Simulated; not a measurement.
## A series of single points on LiNbO$_{2}$

System: LiNbO$_{2}$ (8 atoms in the cell).
Method: DFT LDA, scalar-relativistic, plane waves, PAW, PAW set soft_1, no spin polarisation.

The 6 runs differ only in the geometry, by a shift of atoms along one path in a fixed cell. The shift s is measured from run 4: Nb3 moves along the Cartesian direction (0.00, 1.00, 0.00), and Nb4, O5, O6, O7 and O8 with it in fixed proportion. The structure derives from an entry of the Crystallography Open Database.

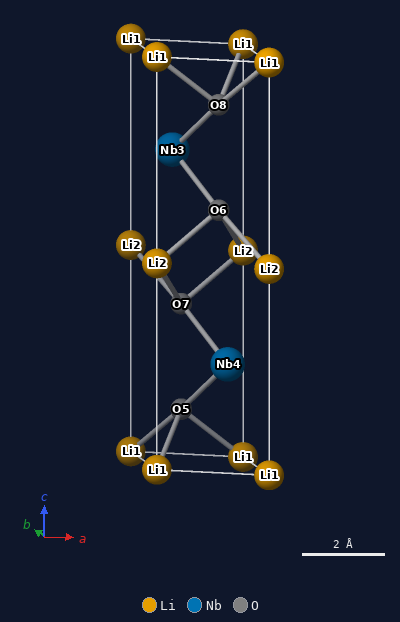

Figure 1. The structure of run 4 (ball-and-stick view of the cell of the calculation, seen slightly off an axis; atoms are numbered from 1 in the order of the input). An atom can appear more than once, as a periodic image.

**Input of run 4**
```yaml
crystal:
  lattice:
    - [2.8703365695, 0.0, 0.0]
    - [-1.4351682847, 2.4857843866, 0.0]
    - [0.0, 0.0, 10.2233223496]
  atoms:
    - { symbol: Li, position: [0.0, 0.0, 0.0] }
    - { symbol: Li, position: [0.0, 0.0, 0.5] }
    - { symbol: Nb, position: [0.2923276892, 0.6666666667, 0.75] }
    - { symbol: Nb, position: [0.7076723108, 0.3333333333, 0.25] }
    - { symbol: O, position: [0.371339726, 0.6666666667, 0.1221952688] }
    - { symbol: O, position: [0.628660274, 0.3333333333, 0.6221952688] }
    - { symbol: O, position: [0.371339726, 0.6666666667, 0.3778047312] }
    - { symbol: O, position: [0.628660274, 0.3333333333, 0.8778047312] }
basis:
  ecutwfc: 520.0
kpoints:
  mp_grid: { grid: [12, 12, 4] }
hamiltonian:
  xc: lda
  pseudopotentials: { kind: paw, paw: { folder: soft_1 } }
scf:
  occupations: { method: gaussian, width: 0.05 }
output:
  forces: true
  stress: true
  eigenvalues: true
```

Command:
```bash
dft run input.yaml --threads 2 --pin off --max-ram 4096MiB --backend cpu --events-out ev --progress --plain --runs-dir out
```

Run 3 differs from it as follows:
```diff
-    - { symbol: Nb, position: [0.2923276892, 0.6666666667, 0.75] }
-    - { symbol: Nb, position: [0.7076723108, 0.3333333333, 0.25] }
-    - { symbol: O, position: [0.371339726, 0.6666666667, 0.1221952688] }
-    - { symbol: O, position: [0.628660274, 0.3333333333, 0.6221952688] }
-    - { symbol: O, position: [0.371339726, 0.6666666667, 0.3778047312] }
-    - { symbol: O, position: [0.628660274, 0.3333333333, 0.8778047312] }
+    - { symbol: Nb, position: [0.2686530695, 0.6193174273, 0.75] }
+    - { symbol: Nb, position: [0.7313469305, 0.3806825727, 0.25] }
+    - { symbol: O, position: [0.393282727, 0.7105526687, 0.1221952688] }
+    - { symbol: O, position: [0.606717273, 0.2894473313, 0.6221952688] }
+    - { symbol: O, position: [0.393282727, 0.7105526687, 0.3778047312] }
+    - { symbol: O, position: [0.606717273, 0.2894473313, 0.8778047312] }
```

**Results, with one run withheld**

| run | shift s of Nb3 (Å) | free energy per atom, from the lowest run given (meV) | pressure (GPa) | gap on the mesh (eV) | force along the path (eV/Å) |
| --- | --- | --- | --- | --- | --- |
| 1 | −0.3530 | 35.33 | 2.38 | 1.50 | 1.473 |
| 2 | −0.2353 | 16.44 | 1.32 | 1.60 | 1.071 |
| 3 | −0.1177 | ? | ? | ? | ? |
| 4 | 0.0000 | 0.00 | 0.28 | 1.65 | 0.015 |
| 5 | 0.2353 | 16.82 | 1.38 | 1.60 | −1.192 |
| 6 | 0.3530 | 39.66 | 2.95 | 1.53 | −1.941 |

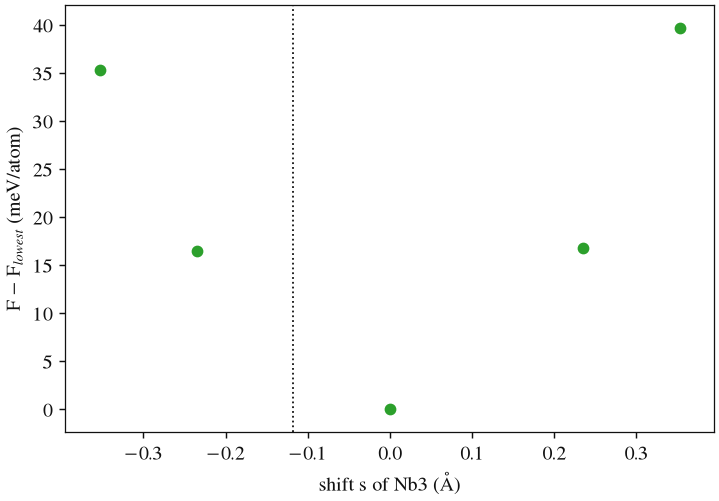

Figure 2. Free energy per atom of the runs given; the dotted line marks run 3.

Fit the runs given and predict run 3.

A cubic polynomial in the coordinate, fitted to the 5 runs given, misses them by at most 0.02 meV per atom. With x = s − 0.0000, it reads F = −0.018201 − 3.4509 x + 300.99 x² + 76.913 x³ (meV per atom). At run 3 it gives 4.43 meV per atom, and the run itself gives 4.32. The slope of the fit gives a force −dF/ds of 0.569 eV/Å along the path (summed over the atoms that move), and the printed forces give 0.567 eV/Å. The fit has its minimum at s = 0.0057 Å. The gap on the mesh lies between 1.50 eV (run 1) and 1.65 eV (run 4); run 3 has 1.64 eV. These are gaps of this functional on this mesh, which can miss the band edges; they aren't the measured gap.

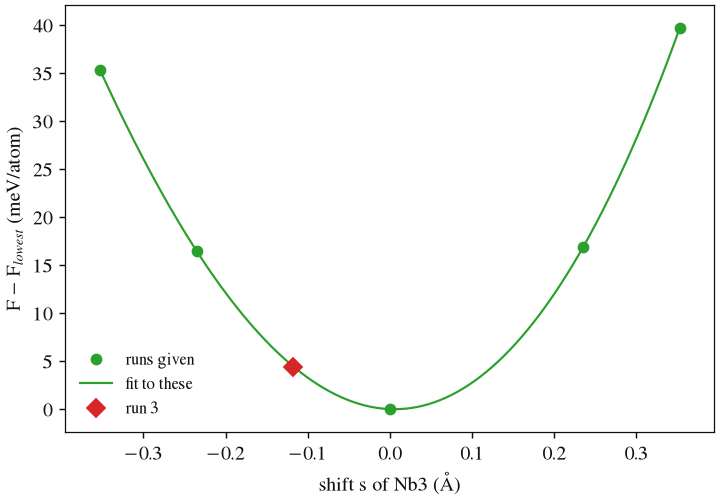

Figure 3. The fit and the withheld run.

**Output, shortened to warnings, some set-up lines, iterations and results (run 3)**
```
Warning: [file] the record states the generating functional pbe (its physics header spells it `PBE`), which answers neither for hamiltonian.xc's functional nor for the lda family's — results may be inconsistent (PPs are generated against a specific XC)
Warning: [file] the record states the generating functional pbe (its physics header spells it `PBE`), which answers neither for hamiltonian.xc's functional nor for the lda family's — results may be inconsistent (PPs are generated against a specific XC)
Warning: [file] the record states the generating functional pbe (its physics header spells it `PBE`), which answers neither for hamiltonian.xc's functional nor for the lda family's — results may be inconsistent (PPs are generated against a specific XC)
Basis set: ecut = 520 eV, 1983 PW (Γ)
Symmetry: 4 space group operations
k-points: 222 of 576
Initial density: superposition of atomic densities (chi_scale 0.1, normalization cell, long waves kept (reshape's long-wave potential 0.12 eV rms))
[...]
SCF iter   1: F=—  HF=-11520.066682 eV  |F-HF|=—  |Δ(HF+E_count)|=         —  Δρ=5.89e-2  dr2=1.89e0  ethr=3.10e-3  ⟨swp⟩=6.8  Hψ=36915  notcnv=0
SCF iter   2: F=—  HF=-11519.939791 eV  |F-HF|=—  |Δ(HF+E_count)|=   1.27e-1  Δρ=3.09e-2  dr2=5.80e-1  ethr=3.10e-3  ⟨swp⟩=2.0  Hψ=10906  notcnv=0  defer=612
SCF iter   3: F=—  HF=-11519.872666 eV  |F-HF|=—  |Δ(HF+E_count)|=   6.71e-2  Δρ=4.24e-3  dr2=1.11e-2  ethr=1.04e-3  ⟨swp⟩=2.1  Hψ=11308  notcnv=0  defer=624
SCF iter   4: F=—  HF=-11519.871761 eV  |F-HF|=—  |Δ(HF+E_count)|=   9.05e-4  Δρ=1.13e-3  dr2=9.59e-4  ethr=1.98e-5  ⟨swp⟩=2.6  Hψ=14870  notcnv=0  defer=615
SCF iter   5: F=—  HF=-11519.871737 eV  |F-HF|=—  |Δ(HF+E_count)|=   2.33e-5  Δρ=2.47e-4  dr2=5.03e-5  ethr=1.71e-6  ⟨swp⟩=2.0  Hψ=9798  notcnv=0  defer=615
SCF iter   6: F=—  HF=-11519.871733 eV  |F-HF|=—  |Δ(HF+E_count)|=   4.47e-6  Δρ=4.11e-5  dr2=1.65e-6  ethr=8.99e-8  ⟨swp⟩=2.1  Hψ=10108  notcnv=0  defer=615
SCF iter   7: F=-11519.871733 eV  HF=-11519.871733 eV  |F-HF|=5.65e-9  |Δ(HF+E_count)|=   2.59e-7  Δρ=7.85e-6  dr2=4.26e-8  ethr=1.79e-10  ⟨swp⟩=8.3  Hψ=38161  notcnv=0
SCF 1 converged in 7 iterations: F = -11519.871733 eV  dr2 = 4.26e-8
SCF converged after 7 iterations
Free energy (F): -11519.871733 eV
Harris-Foulkes:  -11519.871733 eV  (|F-HF|=5.65e-9)
Internal energy: -11519.871733 eV  (E = F + TS)
E sigma→0 (E₀):  -11519.871733 eV
Fermi energy:    14.796344 eV
--- Per-component energies (eV) ---
  E_band       = -302.334568
  E_kinetic    = 1464.576685
  E_local      = -3049.008882  (includes V_loc(G=0)·N_el)
  E_nonlocal   = 374.438514
  E_hartree    = 1076.605459
  E_xc         = -635.209337
  E_vxc        = -794.350168  (∫ρ·V_xc dr)
  E_paw        = -6597.071197  (= ΣΔE_a)
  E_vpaw       = -451.205335  (= ΣTr[D̂ρ^β])
  E_aug_tail   = 0.001076  (compensation charges beyond the density's cutoff)
  E_ewald      = -4155.443124
  E_core_change = 1.239073  (= ΣΔE_core)
  E_smearing   = -0.000000  (= −TS)
  E_closure    = -0.000000  (closes the sum)
  Σ components = -11519.871733   (vs F -11519.871733, Δ=0.00e0)
--- Forces (eV/Å), atoms counted from 1 ---
  atom   1  Li     0.00000000     0.00000000     0.00000000
  atom   2  Li    -0.00000000     0.00000000     0.00000000
  atom   3  Nb     0.20634415     0.21571713     0.00000000
  atom   4  Nb    -0.20634415    -0.21571713    -0.00000000
  atom   5  O     -0.05028362    -0.03659414     0.07813029
  atom   6  O      0.05028362     0.03659414     0.07813029
  atom   7  O     -0.05028362    -0.03659414    -0.07813029
  atom   8  O      0.05028362     0.03659414    -0.07813029
  max |Σ_I F_I| component: 2.78e-17 eV/Å
--- Stress (GPa, compression-positive) ---
       -0.240190      -0.493628       0.000000
       -0.493628       0.988557       0.000000
        0.000000       0.000000       0.977807
  P = ⅓ Tr σ = 0.5754 GPa (5.754 kbar)
```

Warnings of the run: the PAW datasets were made with another functional.

Time and hardware: 6 timed runs behind this (LDA single point; inputs of 8 atoms) took 35 to 38 s of wall time each (median 37 s), on 2 threads of Arm Neoverse N1. The hosts were shared, and the program was a development build.
